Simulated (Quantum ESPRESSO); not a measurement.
# Band structure of Ta₂N

Ta₂N (space group P3̄m1, No. 164), a = 3.113 Å and c = 4.870 Å. The plot shows bands taken from a PBE calculation by Quantum ESPRESSO (a plane-wave cutoff of 544 eV and 12 × 12 × 8 k-points). Dots are the computed points. Zero is the Fermi level.

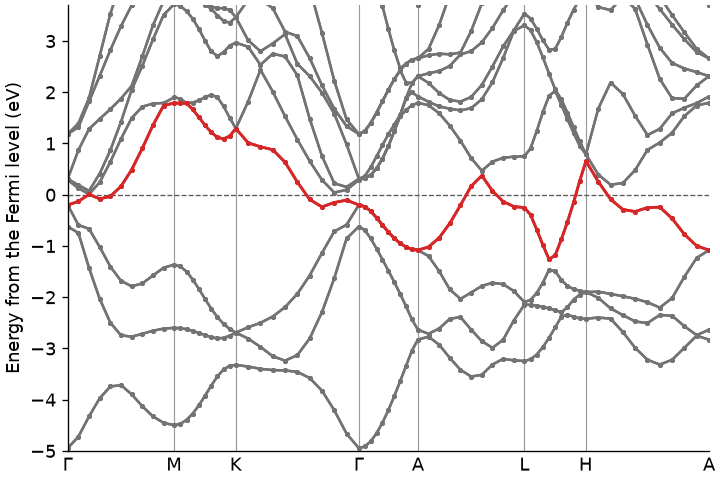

There is no gap: one band passes through the Fermi level on the path. It runs from −1.26 eV between L and H (about 40 % of the way from L) to 1.79 eV at M. The run leaves out spin–orbit coupling, which for Ta splits and shifts bands noticeably. The structure is taken as given: this run doesn't tell whether it is the form that the compound takes at room conditions.

Measured cost of this study's runs, whether or not they are used above (Quantum ESPRESSO's pw.x, PBE, spin-polarised, Ta2N, 3 atoms, cutoff 544.2 eV), all on 4 MPI ranks of Arm Neoverse V2, shared host:

| run | k-mesh | wall time |
| --- | --- | --- |
| SCF | 12×12×8 | 30 s |
| bands at fixed density | – | 12 s |

Each time is that of one step. Some steps read the files of earlier runs, which need not all be listed here.

[This study's Quantum ESPRESSO runs used version 7.5.]
